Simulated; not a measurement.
S: geometry relaxation

The run: geometry relaxation of S (R-3m, 1 atom in the cell). Method and program: DFT PBEsol, scalar-relativistic, plane waves, PAW, no spin polarisation.

The structure derives from an entry of the Crystallography Open Database. Figures and captions count atoms from 1; the log counts them from 0 in places.

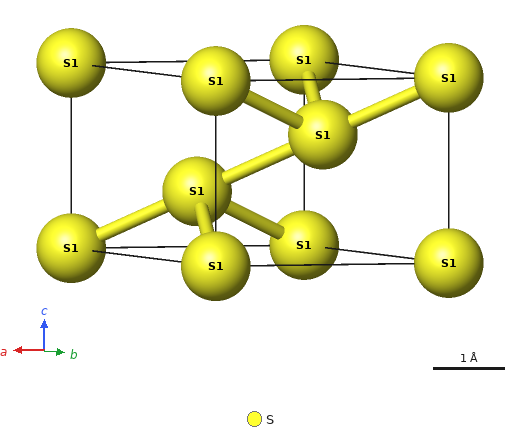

*The structure as given in the input (ball-and-stick view of the cell 3 times as large as that of the calculation, set on its symmetry axes, seen at an oblique angle; atoms are numbered from 1 in the order of the input).*

Near neighbours in the crystal (not all of them lie inside the picture): S has 6 S at 2.11 Å.

## The input
```yaml
crystal:
  lattice:
    - [1.6654508599, 0.9615485023, 0.878572317]
    - [-1.6654508599, 0.9615485023, 0.878572317]
    - [0.0, -1.9230970045, 0.878572317]
  atoms:
    - { symbol: S, position: [0.0, 0.0, 0.0] }
basis:
  ecutwfc: 420
kpoints:
  mp_grid: { grid: [21, 21, 21] }
hamiltonian:
  xc: pbesol
scf:
  occupations: { method: fermi_dirac, width: 0.1 }
output:
  forces: true
  stress: true
  eigenvalues: true
  write_density: true
  write_potential: true
  elf: true
  volumetric_format: npy
relax:
  adjacent_minimum: "off"
  f_tol: 0.002
  max_steps: 60
  cell: { stress_tol: 0.0865, p_target: 173.0 }
```

Hardware: 1 thread of Arm Neoverse V2, 24 GiB of memory available, shared host.

Launch command:
```bash
dft run input.yaml --threads 1 --pin off --max-ram 2560MiB --backend cpu --events-out ev --progress --plain --runs-dir out
```

## What the program printed
```
Engine: dft, aarch64-unknown-linux-gnu
Pseudopotentials: kind: paw
Pseudopotential: S, paw, valence charge 6, recommended cutoff 420 eV (normal), S.paw
Functional definition: PBEsol
  exchange = pbesol_x
  correlation = pbesol_c
Crystal: 1 atoms, lattice volume = 8.442 Å³
Basis set: ecut = 420 eV, 177 PW (Γ), exchange–correlation on 30×30×30 points (8 copies of the dense FFT grid, shifted against one another)
Bands: 7, of which v1, the nominal top of the filled ones, is band 3 counted from 1 (2 counted from 0)
Symmetry: 12 space group operations
Space group: R-3m (ITA 166), of the structure as read, at distance tolerance 2.0e-5 Å
k-points: 891 of 9261
Non-local potential: S, projectors of the file, l = 0: 2, l = 1: 2, l = 2: 2
PAW form: soft (Blöchl's): semilocal exchange-correlation on the pseudo side does not see the compensation charge
PAW frozen core: S, regenerated for the run's functional, and the local potential with it (the file was generated under x = pbe(κ = 0.804, μ = 0.2195149727645171), c = pbe(β = 0.06672455060314922))
PAW one-centre angular grid: S, 110 points (default); XC on 64 Gauss nodes
Initial density: superposition of atomic densities (neutral atoms: chi_scale 0, normalization atom), corrected by the library's trained network
Initial wavefunctions: pseudopotential atomic-orbital guess
Functional: x = pbesol(κ = 0.804, μ = 0.12345679012345678), c = pbesol(β = 0.046)
SCF iter   1: F=—  HF=-882.031774 eV  |F-HF|=—  |Δ(HF+E_count)|=         —  Δρ=2.14e-2  dr2=1.32e-2  ethr=1.77e-3  ⟨swp⟩=5.4  Hψ=55551  notcnv=0
preconditioner: auto → none  [metal: Δε(μ)=0.009 eV  Ē_g=20.754 eV  σ=0.100 eV  W_gap=0.02  n_scr=0 (ndim 8)  ℏωp=31.3 eV  f_vac=0.000  D(μ)=0.26/eV (n_scr^D=0)]
SCF iter   2: F=—  HF=-882.024607 eV  |F-HF|=—  |Δ(HF+E_count)|=   7.17e-3  Δρ=9.82e-3  dr2=2.41e-3  ethr=2.21e-4  ⟨swp⟩=1.0  Hψ=13365  notcnv=0
SCF iter   3: F=—  HF=-882.025042 eV  |F-HF|=—  |Δ(HF+E_count)|=   4.35e-4  Δρ=7.40e-4  dr2=1.20e-5  ethr=4.01e-5  ⟨swp⟩=1.0  Hψ=6184  notcnv=0
SCF iter   4: F=—  HF=-882.025058 eV  |F-HF|=—  |Δ(HF+E_count)|=   1.60e-5  Δρ=5.59e-5  dr2=1.34e-7  ethr=2.00e-7  ⟨swp⟩=2.4  Hψ=8791  notcnv=0
iter 5 did not close the SCF: its close was put off for the readings that it lacked (scf_convergence_deferred on its scf_iter line)
SCF iter   5: F=-882.025058 eV  HF=-882.025058 eV  |F-HF|=2.13e-9  |Δ(HF+E_count)|=   3.56e-8  Δρ=2.09e-5  dr2=1.47e-8  ethr=2.23e-9  ⟨swp⟩=1.9  Hψ=7995  notcnv=0
SCF iter   6: F=-882.025058 eV  HF=-882.025058 eV  |F-HF|=4.77e-12  |Δ(HF+E_count)|=   1.24e-9  Δρ=9.93e-7  dr2=3.14e-11  ethr=2.45e-10  ⟨swp⟩=4.3  Hψ=26731  notcnv=0
SCF 1 converged in 6 iterations: F = -882.025058 eV  dr2 = 3.14e-11
  greatest PAW one-centre occupation: 0.888 electrons in one spin orbital (limit 2), on the S atom at site 0 (counted from 0), in its partial waves of l = 0
relax step   1: F+E_penalty+E_count = -882.02505813 eV  Δ(F+E_penalty+E_count) = +0.000e0 eV  max|allowed force component| = 0.000e0 eV/Å  Δτ_max = 0.0000 Å  P = +173.631 GPa  Ω = 8.442 Å³  (6 SCF iters, dr2 threshold 1.00e-7 eV, accepted)
Crystal: 1 atoms, lattice volume = 8.438 Å³
Basis set: ecut = 420 eV, 171 PW (Γ), exchange–correlation on 30×30×30 points (8 copies of the dense FFT grid, shifted against one another)
Initial density: handed on by an earlier stage of this run
Initial wavefunctions: those handed on with the density
iter 1 solved again at ethr=5.00e-7 eV; its pass at ethr=3.10e-3 eV (dr2=3.00e-5 eV) is discarded
SCF iter   1: F=—  HF=-882.022032 eV  |F-HF|=—  |Δ(HF+E_count)|=         —  Δρ=8.16e-4  dr2=3.26e-5  ethr=5.00e-7  ⟨swp⟩=2.1  Hψ=58285  notcnv=0
preconditioner: auto → none  [metal: Δε(μ)=0.013 eV  Ē_g=20.743 eV  σ=0.100 eV  W_gap=0.03  n_scr=0 (ndim 8)  ℏωp=31.3 eV  f_vac=0.000  D(μ)=0.26/eV (n_scr^D=0)]
SCF iter   2: F=—  HF=-882.022036 eV  |F-HF|=—  |Δ(HF+E_count)|=   4.23e-6  Δρ=3.52e-4  dr2=4.90e-6  ethr=5.00e-7  ⟨swp⟩=1.0  Hψ=6327  notcnv=0
SCF iter   3: F=-882.022035 eV  HF=-882.022035 eV  |F-HF|=3.44e-9  |Δ(HF+E_count)|=   1.29e-6  Δρ=4.71e-5  dr2=6.10e-8  ethr=1.67e-9  ⟨swp⟩=6.1  Hψ=29739  notcnv=0
SCF 2 converged in 3 iterations: F = -882.022035 eV  dr2 = 6.10e-8
relax step   2: F+E_penalty+E_count = -882.02203450 eV  Δ(F+E_penalty+E_count) = +3.024e-3 eV  max|allowed force component| = 0.000e0 eV/Å  Δτ_max = 0.0000 Å  P = +173.398 GPa  Ω = 8.438 Å³  energy of the carried Pulay correction = +1.435e-6 eV  (3 SCF iters, dr2 threshold 1.00e-7 eV, accepted)
iter 1 solved again at ethr=4.42e-8 eV; its pass at ethr=3.10e-3 eV (dr2=2.65e-6 eV) is discarded
SCF iter   1: F=—  HF=-882.026722 eV  |F-HF|=—  |Δ(HF+E_count)|=         —  Δρ=2.49e-4  dr2=2.80e-6  ethr=4.42e-8  ⟨swp⟩=2.3  Hψ=55762  notcnv=0
preconditioner: auto → none  [metal: Δε(μ)=0.025 eV  Ē_g=20.735 eV  σ=0.100 eV  W_gap=0.06  n_scr=0 (ndim 8)  ℏωp=31.3 eV  f_vac=0.000  D(μ)=0.26/eV (n_scr^D=0)]
SCF iter   2: F=—  HF=-882.026734 eV  |F-HF|=—  |Δ(HF+E_count)|=   1.23e-5  Δρ=1.11e-4  dr2=4.56e-7  ethr=4.42e-8  ⟨swp⟩=1.0  Hψ=6237  notcnv=0
SCF iter   3: F=-882.026734 eV  HF=-882.026734 eV  |F-HF|=1.29e-10  |Δ(HF+E_count)|=   9.86e-8  Δρ=1.30e-5  dr2=4.62e-9  ethr=1.67e-9  ⟨swp⟩=6.7  Hψ=26829  notcnv=0
SCF 3 converged in 3 iterations: F = -882.026734 eV  dr2 = 4.62e-9
relax step   3: F+E_penalty+E_count = -882.02673388 eV  Δ(F+E_penalty+E_count) = -4.699e-3 eV  max|allowed force component| = 0.000e0 eV/Å  Δτ_max = 0.0000 Å  P = +172.982 GPa  Ω = 8.442 Å³  energy of the carried Pulay correction = -2.967e-7 eV  (3 SCF iters, dr2 threshold 1.00e-7 eV, accepted)
Initial wavefunctions: pseudopotential atomic-orbital guess (no wavefunctions were taken with the density)
iter 1 solved again at ethr=9.26e-8 eV; its pass at ethr=3.10e-3 eV (dr2=5.56e-6 eV) is discarded
SCF iter   1: F=—  HF=-882.026723 eV  |F-HF|=—  |Δ(HF+E_count)|=         —  Δρ=1.51e-5  dr2=4.88e-9  ethr=9.26e-8  ⟨swp⟩=2.5  Hψ=72779  notcnv=0
SCF iter   2: F=—  HF=-882.026736 eV  |F-HF|=—  |Δ(HF+E_count)|=   1.32e-5  Δρ=7.39e-6  dr2=1.16e-9  ethr=8.13e-11  ⟨swp⟩=2.2  Hψ=8764  notcnv=0
SCF iter   3: F=-882.026736 eV  HF=-882.026736 eV  |F-HF|=6.82e-12  |Δ(HF+E_count)|=  3.25e-10  Δρ=5.96e-7  dr2=1.40e-11  ethr=1.00e-12  ⟨swp⟩=4.0  Hψ=23410  notcnv=0
SCF 4 converged in 3 iterations: F = -882.026736 eV  dr2 = 1.40e-11
relax step   4: F+E_penalty+E_count = -882.02673612 eV  Δ(F+E_penalty+E_count) = -2.237e-6 eV  max|allowed force component| = 0.000e0 eV/Å  Δτ_max = 0.0000 Å  P = +172.982 GPa  Ω = 8.442 Å³  stress off target by 3.21e-2 GPa  SCF on the basis re-selected at this cell (its energy is not comparable with the rows above)  (3 SCF iters)
```

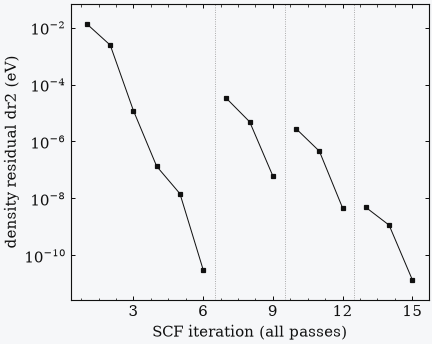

*Convergence of the self-consistent field: density residual dr2 against the SCF iteration. The dotted lines part the SCF passes of the relaxation: geometry steps, rejected trials and re-solves on a re-selected basis.*

The passes take 6, 3, 3 and 3 iterations.

```
basis re-selected at this cell: Δ(F+E_penalty+E_count) = -2.237e-6 eV, ΔP = +0.000 GPa vs the last step (what re-selecting the basis moved, of the pressure what is left beyond the Pulay correction that the steps carried, after the strain that the cell walked since its last selection, with what the two solves' SCF thresholds leave and, on support functions, any second-order correction that the steps lacked; it is no measure of the basis error at this ecutwfc). This SCF's stress stands 3.21e-2 GPa from its target on what of the cell is left free (relax.cell.stress_tol is 8.65e-2 GPa) and its largest allowed force component is 0.00e0 eV/Å (relax.f_tol is 2.00e-3 eV/Å): within both
SCF converged after 3 iterations
Free energy (F): -882.026736 eV
Harris-Foulkes:  -882.026736 eV  (|F-HF|=6.82e-12)
Internal energy: -882.017939 eV  (E = F + TS)
E sigma→0 (E₀):  -882.022338 eV
Entropy (-TS):   -0.008797 eV (-8.797 meV/atom)
Fermi energy:    22.678767 eV
--- Per-component energies (eV) ---
  E_band       = 73.429131
  E_kinetic    = 125.756886
  E_local      = 11.366359  (includes V_loc(G=0)·N_el)
  E_nonlocal   = 29.652276
  E_hartree    = 4.336321
  E_xc         = -103.060365
  E_vxc        = -96.493798  (∫ρ·V_xc dr)
  E_paw        = -584.617920  (= ΣΔE_a)
  E_vpaw       = -5.525225  (= ΣTr[D̂ρ^β])
  E_aug_tail   = 0.000001  (compensation charges beyond the density's cutoff)
  E_ewald      = -365.513447
  E_core_change = 0.061949  (= ΣΔE_core)
  E_smearing   = -0.008797  (= −TS)
  E_closure    = 0.000000  (closes the sum)
  Σ components = -882.026736   (vs F -882.026736, Δ=0.00e0)
--- Forces (eV/Å), atoms counted from 1 ---
  atom   1  S      0.00000000     0.00000000    -0.00000000
  max |Σ_I F_I| component: 8.22e-33 eV/Å
--- Stress (GPa, compression-positive) ---
      172.967945      -0.000000       0.000000
       -0.000000     172.967945       0.000000
        0.000000       0.000000     173.011255
  P = ⅓ Tr σ = 172.9824 GPa (1729.824 kbar)
--- Band table (eV; the first three rows and the last of 891) ---
  k-point 0: bands = ["-3.3832", "27.2408", "30.5189", "30.5189", "30.5293", "30.5293", "37.9127"]
  k-point 1: bands = ["-3.2994", "26.6812", "28.6407", "29.8568", "31.2122", "32.7731", "38.0022"]
  k-point 2: bands = ["-3.0484", "24.7309", "27.8873", "29.2552", "31.8484", "34.9124", "38.1526"]
  k-point 890: bands = ["14.1888", "14.7013", "17.8353", "18.4998", "21.6779", "22.1889", "39.6095"]
--- Relaxed structure (3 steps of the walk, 3 accepted, 1 SCFs on fresh bases) ---
  F+E_penalty+E_count = -882.02673612 eV   max|allowed force component| = 0.000e0 eV/Å   (the final SCF, on the basis selected at the relaxed cell)
  cell:  # Å, volume = 8.4424 Å³
    - [1.670671432471683, 0.9645626012815078, 0.8731631266033828]
    - [-1.670671432471683, 0.9645626012815078, 0.8731631266033828]
    - [5.1953650107954325e-34, -1.9291252025133234, 0.8731631266582766]
  atoms:
    - { symbol: S, position: [0.0, 0.0, 0.0] }
```

## Trajectory as extended XYZ (Å, eV, eV/Å), 4 frames, from step=1 to step=4
```
1
Lattice="1.6655 0.9615 0.8786 -1.6655 0.9615 0.8786 0.0000 -1.9231 0.8786" Properties=species:S:1:pos:R:3:forces:R:3 step=1 energy=-882.02506 pressure_GPa=173.63
S     0.0000    0.0000    0.0000    0.0000   0.0000   0.0000
1
Lattice="1.6695 0.9639 0.8740 -1.6695 0.9639 0.8740 0.0000 -1.9277 0.8740" Properties=species:S:1:pos:R:3:forces:R:3 step=2 energy=-882.02203 pressure_GPa=173.40
S     0.0000    0.0000    0.0000    0.0000   0.0000   0.0000
1
Lattice="1.6707 0.9646 0.8732 -1.6707 0.9646 0.8732 0.0000 -1.9291 0.8732" Properties=species:S:1:pos:R:3:forces:R:3 step=3 energy=-882.02673 pressure_GPa=172.98
S     0.0000    0.0000    0.0000    0.0000   0.0000   0.0000
1
Lattice="1.6707 0.9646 0.8732 -1.6707 0.9646 0.8732 0.0000 -1.9291 0.8732" Properties=species:S:1:pos:R:3:forces:R:3 step=4 energy=-882.02674 pressure_GPa=172.98
S     0.0000    0.0000    0.0000    0.0000   0.0000   0.0000
```

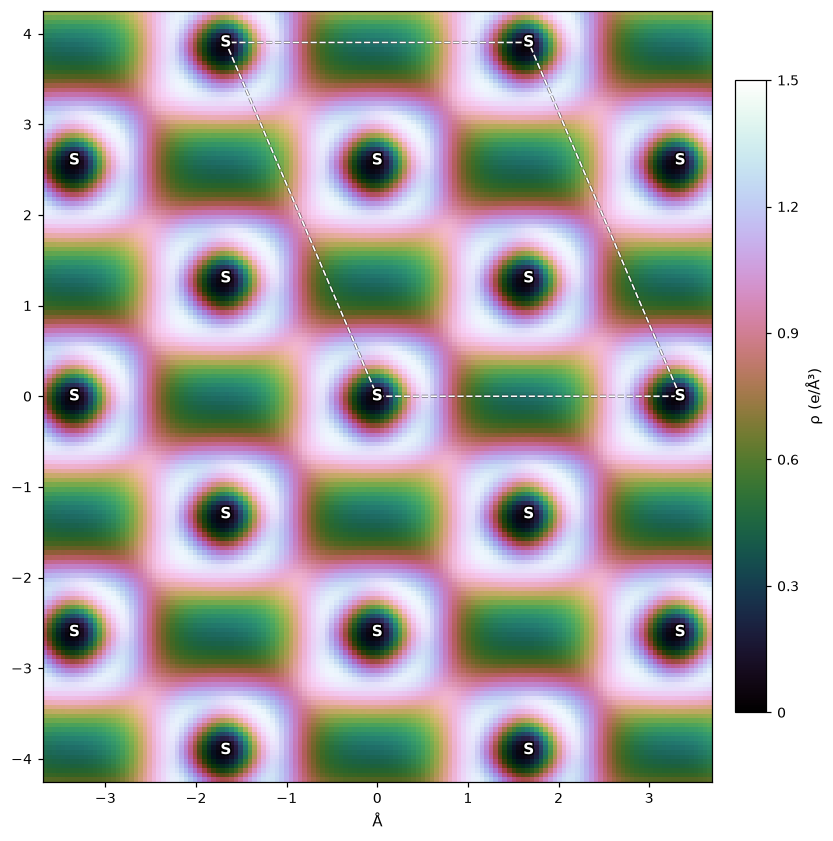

*Valence pseudo-density on the (011̄) plane of the conventional cell.*

The section cuts through S sites. S–S (2.12 Å): ρ is about 0.94 e/Å³ halfway. Away from the nuclei the density in this plane falls to 0.37 e/Å³ at its lowest. The fields are those of the smooth PAW valence density.

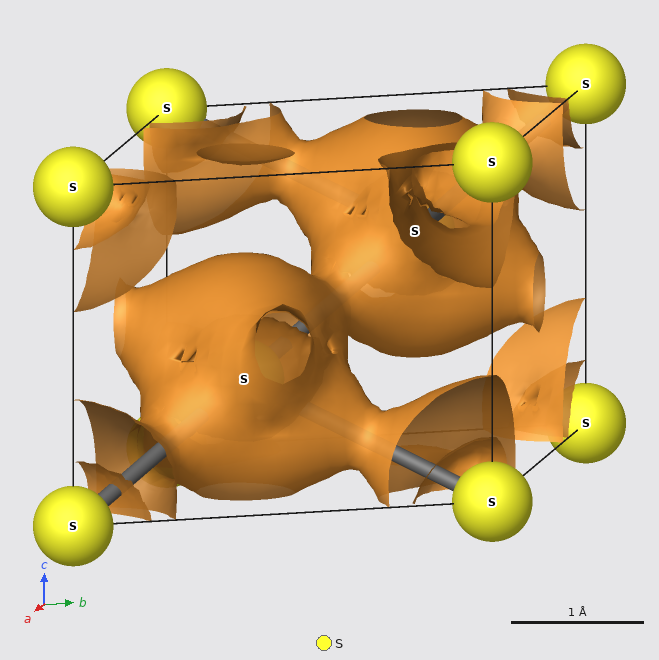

*Isosurface of the ELF at 0.65 (orange), seen at an oblique angle. Core shells and regions of very low density are left out. Sticks mark near contacts. The outline is the cell set on symmetry axes.*

## Results in brief

```csv
quantity,value
outcome,converged
space group (tolerance 0.01 Å),R-3m (166)
electrons treated,6
free energy,−882.0267 eV
Fermi energy,22.679 eV
gap on the k-point mesh,none (metallic)
pressure,172.98 GPa
final volume,8.44 Å³
largest force (length of the vector) at the end,under 0.001 eV/Å
final cell,"a = 2.118 Å, b = 2.118 Å, c = 2.118 Å, α = 104.18°, β = 104.18°, γ = 104.18°"
wall time,19 s
peak memory,0.36 GiB
```

## Notes

The cell was relaxed to the target pressure of the input; what is minimised is then the enthalpy E + pV.
